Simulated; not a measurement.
# V_Li (site 2) in Li3VO4 (Pmn2_1), charge 0

Aim: the structure, spin and electronic states of V_Li (site 2) in Li3VO4 (Pmn2_1) with charge 0. The model is a cell of 64 host atoms with 1 Li taken out.

Method: plane-wave PAW DFT, PBEsol; relaxation and single points of a defect supercell.

### 1. Starting point

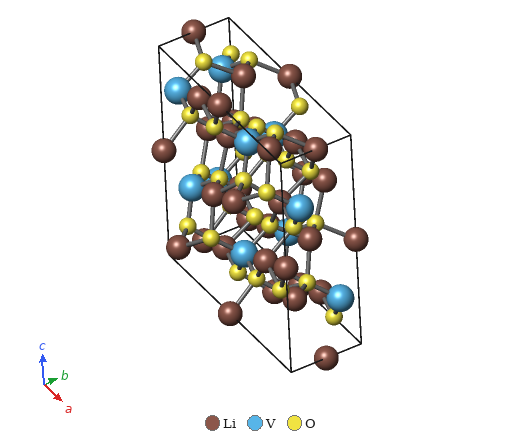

Start, viewed slightly off an axis; lithium brown, vanadium blue, oxygen yellow. Bonds to atoms that aren't drawn are left out. Some periodic images of atoms are drawn too.

The cell holds 63 atoms: 23 Li, 8 V and 32 O. Cell: a = 9.648 Å, b = 9.648 Å, c = 9.648 Å, α = 98.7°, β = 111.7°, γ = 118.7°. It derives from Li3VO4 (space group Pmn2_1). Nearest the centre at fractional (0.089, 0.255, 0.333): O62 at 1.97 Å, O32 at 1.98 Å, O40 at 1.98 Å, O54 at 1.99 Å, O53 at 2.95 Å, V29 at 3.02 Å, Li5 at 3.04 Å, Li10 at 3.04 Å.

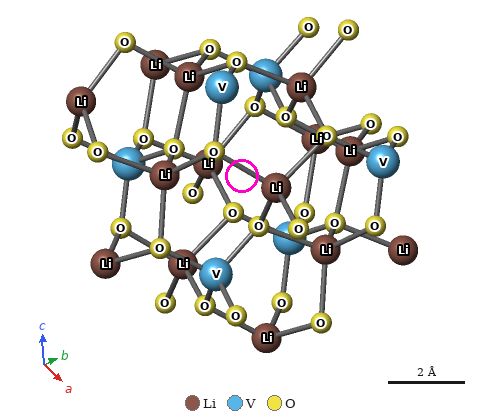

The atoms within 5 Å of the centre. A ring marks the centre wherever it is empty.

Screening for the image-charge correction: ε∞ = (3.25, 3.13, 3.33), ε0 = (6.65, 6.29, 7.70), from a response run on this crystal (DFPT, PBEsol) at that run's own cell.

The cell's shortest repeat is 9.6 Å.

The total moment is held at 1 μB.

### 2. Relaxing the atoms, PBEsol

Each atom starts 0.05 Å or so off its site in a random direction: a symmetric start keeps its symmetry, and would miss off-centre moves and Jahn–Teller distortions. Forces are taken at one point at (¼, ¼, ¼). The electron count is odd, so at least one spin is unpaired; this run locks the moment at 1 μB.

q0_M1.relax/input.yaml reads:

```yaml
crystal:
  lattice:
    - [-6.28601216, 5.41796067, 4.92165736]
    - [6.28601216, -5.41796067, 4.92165736]
    - [6.28601216, 5.41796067, -4.92165736]
  atoms:
    - { symbol: Li, position: [0.33914451, 0.12883353, 0.45779915] }
    - { symbol: Li, position: [0.33914451, 0.62883353, 0.95779915] }
    - { symbol: Li, position: [0.83914451, 0.12883353, 0.95779915] }
    - { symbol: Li, position: [0.83914451, 0.62883353, 0.45779915] }
    - { symbol: Li, position: [0.42103438, 0.38134536, 0.29220085] }
    - { symbol: Li, position: [0.42103438, 0.88134536, 0.79220085] }
    - { symbol: Li, position: [0.92103438, 0.38134536, 0.79220085] }
    - { symbol: Li, position: [0.92103438, 0.88134536, 0.29220085] }
    - { symbol: Li, position: [0.42103438, 0.12883353, 0.03968902] }
    - { symbol: Li, position: [0.42103438, 0.62883353, 0.53968902] }
    - { symbol: Li, position: [0.92103438, 0.12883353, 0.53968902] }
    - { symbol: Li, position: [0.92103438, 0.62883353, 0.03968902] }
    - { symbol: Li, position: [0.33914451, 0.38134536, 0.71031098] }
    - { symbol: Li, position: [0.33914451, 0.88134536, 0.21031098] }
    - { symbol: Li, position: [0.83914451, 0.38134536, 0.21031098] }
    - { symbol: Li, position: [0.83914451, 0.88134536, 0.71031098] }
    - { symbol: Li, position: [0.08861835, 0.75533765, 0.83328069] }
    - { symbol: Li, position: [0.58861835, 0.25533765, 0.83328069] }
    - { symbol: Li, position: [0.58861835, 0.75533765, 0.33328069] }
    - { symbol: Li, position: [0.17205696, 0.25533765, 0.91671931] }
    - { symbol: Li, position: [0.17205696, 0.75533765, 0.41671931] }
    - { symbol: Li, position: [0.67205696, 0.25533765, 0.41671931] }
    - { symbol: Li, position: [0.67205696, 0.75533765, 0.91671931] }
    - { symbol: V, position: [0.08546854, 0.00052658, 0.08494196] }
    - { symbol: V, position: [0.08546854, 0.50052658, 0.58494196] }
    - { symbol: V, position: [0.58546854, 0.00052658, 0.58494196] }
    - { symbol: V, position: [0.58546854, 0.50052658, 0.08494196] }
    - { symbol: V, position: [0.16558462, 0.00052658, 0.66505804] }
    - { symbol: V, position: [0.16558462, 0.50052658, 0.16505804] }
    - { symbol: V, position: [0.66558462, 0.00052658, 0.16505804] }
    - { symbol: V, position: [0.66558462, 0.50052658, 0.66505804] }
    - { symbol: O, position: [0.21519257, 0.1676592, 0.27234663] }
    - { symbol: O, position: [0.21519257, 0.6676592, 0.77234663] }
    - { symbol: O, position: [0.71519257, 0.1676592, 0.77234663] }
    - { symbol: O, position: [0.71519257, 0.6676592, 0.27234663] }
    - { symbol: O, position: [0.41314872, 0.32682811, 0.08632061] }
    - { symbol: O, position: [0.41314872, 0.82682811, 0.58632061] }
    - { symbol: O, position: [0.91314872, 0.32682811, 0.58632061] }
    - { symbol: O, position: [0.91314872, 0.82682811, 0.08632061] }
    - { symbol: O, position: [0.21519257, 0.44284594, 0.54753337] }
    - { symbol: O, position: [0.21519257, 0.94284594, 0.04753337] }
    - { symbol: O, position: [0.71519257, 0.44284594, 0.04753337] }
    - { symbol: O, position: [0.71519257, 0.94284594, 0.54753337] }
    - { symbol: O, position: [0.14531257, 0.44284594, 0.97765337] }
    - { symbol: O, position: [0.14531257, 0.94284594, 0.47765337] }
    - { symbol: O, position: [0.64531257, 0.44284594, 0.47765337] }
    - { symbol: O, position: [0.64531257, 0.94284594, 0.97765337] }
    - { symbol: O, position: [0.14531257, 0.1676592, 0.70246663] }
    - { symbol: O, position: [0.14531257, 0.6676592, 0.20246663] }
    - { symbol: O, position: [0.64531257, 0.1676592, 0.20246663] }
    - { symbol: O, position: [0.64531257, 0.6676592, 0.70246663] }
    - { symbol: O, position: [0.37002561, 0.05452162, 0.81550399] }
    - { symbol: O, position: [0.37002561, 0.55452162, 0.31550399] }
    - { symbol: O, position: [0.87002561, 0.05452162, 0.31550399] }
    - { symbol: O, position: [0.87002561, 0.55452162, 0.81550399] }
    - { symbol: O, position: [0.48901763, 0.05452162, 0.43449601] }
    - { symbol: O, position: [0.48901763, 0.55452162, 0.93449601] }
    - { symbol: O, position: [0.98901763, 0.05452162, 0.93449601] }
    - { symbol: O, position: [0.98901763, 0.55452162, 0.43449601] }
    - { symbol: O, position: [0.49050749, 0.32682811, 0.66367939] }
    - { symbol: O, position: [0.49050749, 0.82682811, 0.16367939] }
    - { symbol: O, position: [0.99050749, 0.32682811, 0.16367939] }
    - { symbol: O, position: [0.99050749, 0.82682811, 0.66367939] }
  host:
    repeats: [1, 1, 1]
    atoms:
      - { symbol: Li, position: [0.33914451, 0.12883353, 0.45779915] }
      - { symbol: Li, position: [0.33914451, 0.62883353, 0.95779915] }
      # ... 62 more atoms of the perfect host
basis:
  ecutwfc: 420
  xc_grid: 2
hamiltonian:
  xc: pbesol
kpoints:
  mp_grid: { grid: [1, 1, 1], shift: [0.25, 0.25, 0.25] }
magnetization:
  spin_polarized: true
  initial_magnetization: 1
  spin_locking: { lock_magnetization: hard }
scf:
  occupations: { method: fixed }
  max_iter: 100
output:
  forces: true
  charged_corrections:
    epsilon: [3.25, 3.13, 3.33]
    static_epsilon: [6.65, 6.29, 7.7]
    defect_position: [0.088618, 0.255338, 0.333281]
relax:
  f_tol: 0.02
  max_steps: 80
  random_displacement: { amplitude: 0.05, seed: 4860 }
checkpoint:
  write: "../q0_M1.relax.run"
  compress: false
  write_wavefunctions: true
  write_every: 100000
```

The run is started by

```
$ dft run input.yaml --threads 4 --pin off --max-ram 7536MiB --backend cpu --events-out ev --progress --plain --runs-dir out
```

Numbers of over 12 decimals in the logs are rounded to 6 here.

Output:

```text
[... repeated set-up lines and file paths are left out, and long positions are rounded to six places ...]
Engine: dft, aarch64-unknown-linux-gnu
Pseudopotentials: kind: paw
Pseudopotential: Li, paw, valence charge 3, recommended cutoff 420 eV (normal), Li.paw
Pseudopotential: V, paw, valence charge 13, recommended cutoff 420 eV (normal), V.paw
Pseudopotential: O, paw, valence charge 6, recommended cutoff 420 eV (normal), O.paw
Functional definition: PBEsol
  exchange = pbesol_x
  correlation = pbesol_c
Crystal: 63 atoms, lattice volume = 670.475 Å³
Basis set: ecut = 420 eV, 13091 PW (Γ), exchange–correlation on 144×144×144 points (8 copies of the dense FFT grid, shifted against one another)
Bands: 246, of which v1, the nominal top of the filled ones, is band 183 counted from 1 (182 counted from 0)
Symmetry: 1 space group operations
k-points: 1
Non-local potential: Li, projectors of the file, l = 0: 3, l = 1: 2, l = 2: 1
Non-local potential: V, projectors of the file, l = 0: 3, l = 1: 2, l = 2: 3, l = 3: 1
Non-local potential: O, projectors of the file, l = 0: 2, l = 1: 2, l = 2: 1
PAW form: soft (Blöchl's): semilocal exchange-correlation on the pseudo side does not see the compensation charge
PAW frozen core: V, regenerated for the run's functional, and the local potential with it (the file was generated under x = pbe(κ = 0.804, μ = 0.219515), c = pbe(β = 0.066725))
PAW frozen core: O, regenerated for the run's functional, and the local potential with it (the file was generated under x = pbe(κ = 0.804, μ = 0.219515), c = pbe(β = 0.066725))
PAW one-centre angular grid: Li, 110 points (default); XC on 64 Gauss nodes
PAW one-centre angular grid: V, 590 points (default); XC on 64 Gauss nodes
PAW one-centre angular grid: O, 110 points (default); XC on 64 Gauss nodes
Initial density: superposition of atomic densities (chi_scale 0.1, normalization cell, long waves kept (reshape's long-wave potential 0.17 eV rms))
Starting moments: Σ|m| = 1 μB on 63 of 63 sites
Initial wavefunctions: pseudopotential atomic-orbital guess
Functional: x = pbesol(κ = 0.804, μ = 0.123457), c = pbesol(β = 0.046)
SCF iter   1: F=—  HF=-45776.043833 eV  |F-HF|=—  |Δ(HF+E_count)|=         —  Δρ=5.72e-2 (↑5.19e-2 ↓5.72e-2)  dr2=1.09e2  dr2_m=4.56e-1  M=1.000 μB ∫|m|=1.050 μB  β_m=0.30  ethr=3.10e-3  ⟨swp⟩=4.0  Hψ=1238  notcnv=0  defer=110
preconditioner: auto → Resta (q_TF=auto, 2.465 Å⁻¹)  ε∞=5.1  [insulator: Δε(μ)=0.148 eV  Ē_g=11.243 eV  n_scr=170 (ndim 8)  ℏωp=22.9 eV  f_vac=0.000  ε∞_Penn≈5.1]
spin=Collinear: Resta preconditioning applied to the charge; magnetization (m = ρ↑ − ρ↓) channel mixes plain (no charge-response kernel on spin).
SCF iter   2: F=—  HF=-45767.164477 eV  |F-HF|=—  |Δ(HF+E_count)|=    8.88e0  Δρ=3.20e-2 (↑3.09e-2 ↓3.20e-2)  dr2=2.59e1  dr2_m=2.24e-1  M=1.000 μB ∫|m|=1.081 μB  β_m=0.27  ethr=3.10e-3  ⟨swp⟩=3.0  Hψ=897  notcnv=0  defer=119
SCF iter   3: F=—  HF=-45764.163232 eV  |F-HF|=—  |Δ(HF+E_count)|=    3.00e0  Δρ=1.80e-2 (↑1.61e-2 ↓1.80e-2)  dr2=7.78e0  dr2_m=1.36e-1  M=1.000 μB ∫|m|=1.085 μB  β_m=0.38  ethr=3.10e-3  ⟨swp⟩=2.0  Hψ=673  notcnv=0  defer=114
SCF iter   4: F=—  HF=-45764.304342 eV  |F-HF|=—  |Δ(HF+E_count)|=   1.41e-1  Δρ=2.54e-2 (↑1.02e-2 ↓2.54e-2)  dr2=9.74e0  dr2_m=6.35e-1  M=1.000 μB ∫|m|=1.231 μB  β_m=0.39  ethr=2.13e-3  ⟨swp⟩=2.5  Hψ=587  notcnv=0  defer=118
SCF iter   5: F=—  HF=-45763.546372 eV  |F-HF|=—  |Δ(HF+E_count)|=   7.58e-1  Δρ=1.75e-2 (↑6.41e-3 ↓1.75e-2)  dr2=3.98e0  dr2_m=3.54e-1  M=1.000 μB ∫|m|=1.254 μB  β_m=0.37  ethr=2.13e-3  ⟨swp⟩=2.0  Hψ=522  notcnv=0  defer=118
SCF iter   6: F=—  HF=-45763.604751 eV  |F-HF|=—  |Δ(HF+E_count)|=   5.84e-2  Δρ=1.87e-2 (↑4.49e-3 ↓1.87e-2)  dr2=3.92e0  dr2_m=4.63e-1  M=1.000 μB ∫|m|=1.270 μB  β_m=0.42  ethr=1.09e-3  ⟨swp⟩=1.5  Hψ=491  notcnv=0  defer=121
SCF iter   7: F=—  HF=-45763.469825 eV  |F-HF|=—  |Δ(HF+E_count)|=   1.35e-1  Δρ=1.08e-2 (↑3.02e-3 ↓1.08e-2)  dr2=1.41e0  dr2_m=1.53e-1  M=1.000 μB ∫|m|=1.251 μB  β_m=0.36  ethr=1.07e-3  ⟨swp⟩=2.0  Hψ=393  notcnv=0  defer=121
SCF iter   8: F=—  HF=-45763.442295 eV  |F-HF|=—  |Δ(HF+E_count)|=   2.75e-2  Δρ=9.14e-3 (↑1.75e-3 ↓9.14e-3)  dr2=9.05e-1  dr2_m=1.17e-1  M=1.000 μB ∫|m|=1.270 μB  β_m=0.33  ethr=3.86e-4  ⟨swp⟩=2.0  Hψ=524  notcnv=0  defer=114
SCF iter   9: F=—  HF=-45763.443825 eV  |F-HF|=—  |Δ(HF+E_count)|=   1.53e-3  Δρ=7.60e-3 (↑1.67e-3 ↓7.60e-3)  dr2=6.25e-1  dr2_m=7.57e-2  M=1.000 μB ∫|m|=1.257 μB  β_m=0.31  ethr=2.48e-4  ⟨swp⟩=1.5  Hψ=383  notcnv=0  defer=114
SCF iter  10: F=—  HF=-45763.444682 eV  |F-HF|=—  |Δ(HF+E_count)|=   8.57e-4  Δρ=1.14e-2 (↑9.11e-4 ↓1.14e-2)  dr2=1.30e0  dr2_m=2.03e-1  M=1.000 μB ∫|m|=1.285 μB  β_m=0.37  ethr=1.71e-4  ⟨swp⟩=1.5  Hψ=383  notcnv=0  defer=114
SCF iter  11: F=—  HF=-45763.440825 eV  |F-HF|=—  |Δ(HF+E_count)|=   3.86e-3  Δρ=2.59e-3 (↑1.05e-3 ↓2.59e-3)  dr2=7.33e-2  dr2_m=9.05e-3  M=1.000 μB ∫|m|=1.266 μB  β_m=0.32  ethr=1.71e-4  ⟨swp⟩=1.5  Hψ=383  notcnv=0  defer=117
SCF iter  12: F=—  HF=-45763.445534 eV  |F-HF|=—  |Δ(HF+E_count)|=   4.71e-3  Δρ=4.83e-3 (↑6.25e-4 ↓4.83e-3)  dr2=2.22e-1  dr2_m=3.61e-2  M=1.000 μB ∫|m|=1.277 μB  β_m=0.44  ethr=2.01e-5  ⟨swp⟩=1.5  Hψ=384  notcnv=0  defer=122  recentre
[...]
SCF iter  25: F=—  HF=-45763.448012 eV  |F-HF|=—  |Δ(HF+E_count)|=   7.09e-9  Δρ=6.60e-6 (↑2.03e-6 ↓6.60e-6)  dr2=5.86e-7  dr2_m=6.75e-8  M=1.000 μB ∫|m|=1.276 μB  β_m=0.20  ethr=1.50e-9  ⟨swp⟩=2.0  Hψ=802  notcnv=0
SCF iter  26: F=-45763.448012 eV  HF=-45763.448012 eV  |F-HF|=5.23e-8  |Δ(HF+E_count)|=   2.67e-8  Δρ=3.75e-6 (↑1.38e-6 ↓3.75e-6)  dr2=1.72e-7  dr2_m=2.23e-8  M=1.000 μB ∫|m|=1.276 μB  ethr=1.60e-10  ⟨swp⟩=2.0  Hψ=762  notcnv=0
SCF 1 converged in 26 iterations: F = -45763.448012 eV  dr2 = 1.72e-7
  greatest PAW one-centre occupation: 1.000 electrons in one spin orbital (limit 2), on the Li atom at site 5 (counted from 0), in its partial waves of l = 0
relax step   1: F+E_penalty+E_count = -45763.44801163 eV  Δ(F+E_penalty+E_count) = +0.000e0 eV  max|allowed force component| = 3.558e0 eV/Å  Δτ_max = 0.0000 Å  (26 SCF iters, dr2 threshold 1.00e-5 eV, accepted)
[...]
relax step   2: F+E_penalty+E_count = -45764.47712847 eV  Δ(F+E_penalty+E_count) = -1.029e0 eV  max|allowed force component| = 1.611e0 eV/Å  Δτ_max = 0.1055 Å  (20 SCF iters, dr2 threshold 1.00e-4 eV, accepted)
relax step   3: F+E_penalty+E_count = -45764.86272859 eV  Δ(F+E_penalty+E_count) = -3.856e-1 eV  max|allowed force component| = 1.362e-1 eV/Å  Δτ_max = 0.1200 Å  (21 SCF iters, dr2 threshold 1.00e-4 eV, accepted)
relax step   4: F+E_penalty+E_count = -45764.87434628 eV  Δ(F+E_penalty+E_count) = -1.162e-2 eV  max|allowed force component| = 6.416e-2 eV/Å  Δτ_max = 0.0298 Å  (20 SCF iters, dr2 threshold 1.16e-6 eV, accepted)
relax step   5: F+E_penalty+E_count = -45764.87623136 eV  Δ(F+E_penalty+E_count) = -1.885e-3 eV  max|allowed force component| = 2.258e-2 eV/Å  Δτ_max = 0.0107 Å  (18 SCF iters, accepted)
[...]
relax step   6: F+E_penalty+E_count = -45764.87650876 eV  Δ(F+E_penalty+E_count) = -2.774e-4 eV  max|allowed force component| = 1.654e-2 eV/Å  Δτ_max = 0.0052 Å  (18 SCF iters, accepted)
NSCF: frozen V_eff on 1 k-points
the band table was solved once a step of the walk had ended and its energy, with any forces and stress, was formed, with the checks that follow a solve (2043 applications of the Hamiltonian). They found nothing against the state; [...]
SCF converged after 18 iterations
Stability checked in part: among states of this total moment the steps that led to this state did not find it unstable. No probe was made; neither looks for a lower state of another moment (fixed_total_moment; see scf.lower_state_search)
Magnetization: 1.0000 μB (183.0000 up, 182.0000 down)
Absolute magnetization: 1.2718 μB (∫|ρ↑−ρ↓|, with the PAW one-centre terms)
Spin contamination: 0.0026 ħ² per cell (⟨S²⟩ above its minimum at these occupations)
Per-site moments (μB) at R_I (Å): [(9.15132634334682e-5, 0.789116), (0.000486693, 0.795310), (0.00032361, 0.785093), [... 60 left out ...]
Free energy (F): -45764.876509 eV
Harris-Foulkes:  -45764.876509 eV  (|F-HF|=9.90e-10)
Internal energy: -45764.876509 eV  (E = F + TS)
E sigma→0 (E₀):  -45764.876509 eV
Fermi energy:    2.976601 (↑ 2.836022, ↓ 2.976601) eV
--- Per-component energies (eV) ---
  E_band       = -4907.711774
  E_kinetic    = 8806.939728
  E_local      = -29342.224762  (includes V_loc(G=0)·N_el)
  E_nonlocal   = 394.305173
  E_hartree    = 11412.251408
  E_xc         = -3619.224540
  E_vxc        = -4636.533050  (∫ρ·V_xc dr)
  E_paw        = -13995.071104  (= ΣΔE_a)
  E_vpaw       = -2954.782752  (= ΣTr[D̂ρ^β])
  E_aug_tail   = 0.081252  (compensation charges beyond the density's cutoff)
  E_ewald      = -19424.260310
  E_core_change = 2.326646  (= ΣΔE_core)
  E_smearing   = -0.000000  (= −TS)
  E_closure    = 0.000000  (closes the sum)
  Σ components = -45764.876509   (vs F -45764.876509, Δ=0.00e0)
--- Forces (eV/Å), atoms counted from 1 ---
  atom   1  Li     0.00020871    -0.00102470    -0.00228842
  atom   2  Li     0.00046916     0.00148069    -0.00097865
  [... 2 atoms left out ...]
  atom   5  Li    -0.00041656    -0.00320607     0.00112934
  [... 2 atoms left out ...]
  atom   8  Li     0.00125810     0.00035353     0.00008107
  [... 1 atom left out ...]
  atom  10  Li    -0.00085492    -0.00305194     0.00286556
  atom  11  Li    -0.00119794     0.00080237     0.00003499
  [... 17 atoms left out ...]
  atom  29  V     -0.00054404     0.00088341     0.00077541
  [... 2 atoms left out ...]
  atom  32  O      0.00039872     0.00157549     0.00209131
  [... 7 atoms left out ...]
  atom  40  O     -0.00109661     0.00374484     0.00335430
  [... 12 atoms left out ...]
  atom  53  O      0.00025022     0.00253922     0.00115858
  atom  54  O      0.00147026    -0.00511666     0.00051522
  [... 7 atoms left out ...]
  atom  62  O     -0.00032633    -0.00182603    -0.00044122
  [... 1 atom left out ...]
  max |Σ_I F_I| component: 6.29e-6 eV/Å
--- Band table (eV) ---
  k-point 0 ↑: bands = ["-59.9495", "-59.9196", "-59.8863", "-59.8856", [... 238 left out ...] "13.6050", "13.6176", "13.6276", "13.6457"]
  k-point 0 ↓: bands = ["-59.9567", "-59.9214", "-59.9025", "-59.8986", [... 238 left out ...] "13.6192", "13.6285", "13.6402", "13.6617"]
--- Relaxed structure (6 steps of the walk, 6 accepted, 0 SCFs on fresh bases) ---
  F+E_penalty+E_count = -45764.87650876 eV   max|allowed force component| = 1.654e-2 eV/Å
  atoms:
    - { symbol: Li, position: [0.339706, 0.129250, 0.460540] }
    - { symbol: Li, position: [0.337690, 0.627329, 0.955312] }
    [... 2 atoms left out ...]
    - { symbol: Li, position: [0.419086, 0.381433, 0.292882] }
    [... 2 atoms left out ...]
    - { symbol: Li, position: [0.924968, 0.884453, 0.293124] }
    [... 1 atom left out ...]
    - { symbol: Li, position: [0.419016, 0.625842, 0.537358] }
    - { symbol: Li, position: [0.924994, 0.131564, 0.540086] }
    [... 17 atoms left out ...]
    - { symbol: V, position: [0.163581, 0.500635, 0.162648] }
    [... 2 atoms left out ...]
    - { symbol: O, position: [0.229893, 0.161636, 0.269745] }
    [... 7 atoms left out ...]
    - { symbol: O, position: [0.229779, 0.459804, 0.567841] }
    [... 12 atoms left out ...]
    - { symbol: O, position: [0.367148, 0.552000, 0.314840] }
    - { symbol: O, position: [0.855348, 0.039171, 0.315735] }
    [... 7 atoms left out ...]
    - { symbol: O, position: [0.981149, 0.329901, 0.151008] }
    [... 1 atom left out ...]
```

The job ended after 2.8 min (4 threads of Arm Neoverse V1, shared host; peak memory 2.1 GiB; 11 min of CPU time).

Step by step:

```
step  energy less that of the first step (eV)  largest force component (eV/Å)
   1                                   0.0000                          3.5579
   2                                  -1.0291                          1.6106
   3                                  -1.4147                          0.1362
   4                                  -1.4263                          0.0642
   5                                  -1.4282                          0.0226
   6                                  -1.4285                          0.0165
```

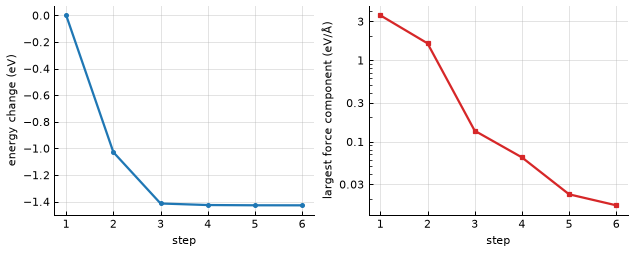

Energy and largest force along the relaxation.

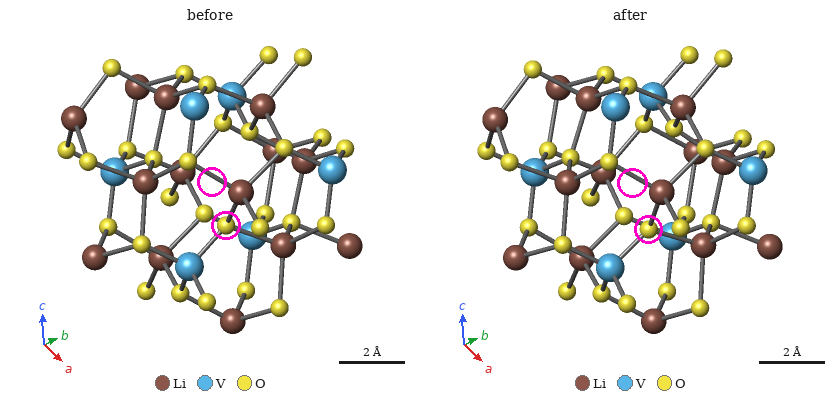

Before and after: the atoms that start within 5 Å of the centre. O32, which moves most, is ringed if it is among them. A ring with no atom in it marks the empty centre.

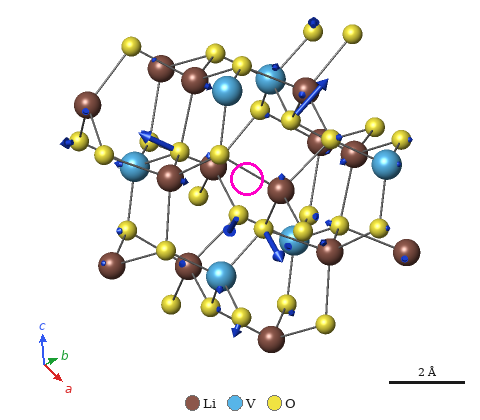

Displacements in the relaxation from the typed sites near the centre, exaggerated, the mean shift taken out; the longest in the cell stands for 0.18 Å. A ring marks the centre wherever it is empty.

The atoms that moved most (Å, from the sites as typed, ahead of the random displacement, the mean shift of all atoms taken out):

```
atom      dx      dy      dz  length
 O32  -0.145   0.095   0.055   0.181
 O40   0.144   0.094   0.054   0.181
 O54  -0.001   0.002  -0.150   0.150
 O62   0.000  -0.139   0.031   0.143
 O61   0.000  -0.048  -0.029   0.056
 O33   0.050  -0.018   0.000   0.053
 O41  -0.050  -0.018   0.000   0.053
 V30   0.000  -0.015  -0.029   0.033
```

The largest force component ends at 0.0165 eV/Å, within the tolerance of 0.02 eV/Å. The energy fell by 1.43 eV, counted from the randomly displaced start.

Neighbours of the ideal centre at the end:

```csv
atom,distance (Å)
O62,2.106
O54,2.134
O40,2.160
O32,2.164
O53,2.928
Li10,3.021
Li11,3.023
Li5,3.023
Li8,3.026
V29,3.041
```

[end of part 1 of 2]

[Logs are printed without paths, hosts, clocks, repeated set-up lines and the standing remarks that a program may print on its own settings, such as how far it seeks lower states.]

[Hosts, paths, dates, database ids (printed as entryN), source tags and the programs' standing remarks are cut or masked in the printed files.]

[A defect's name tells the site on which it was built; relaxed atoms can leave that site.]

[For some hosts the program warned that the k-mesh of the response run may be too coarse for force constants and the static dielectric constant; such warnings are not shown here.]
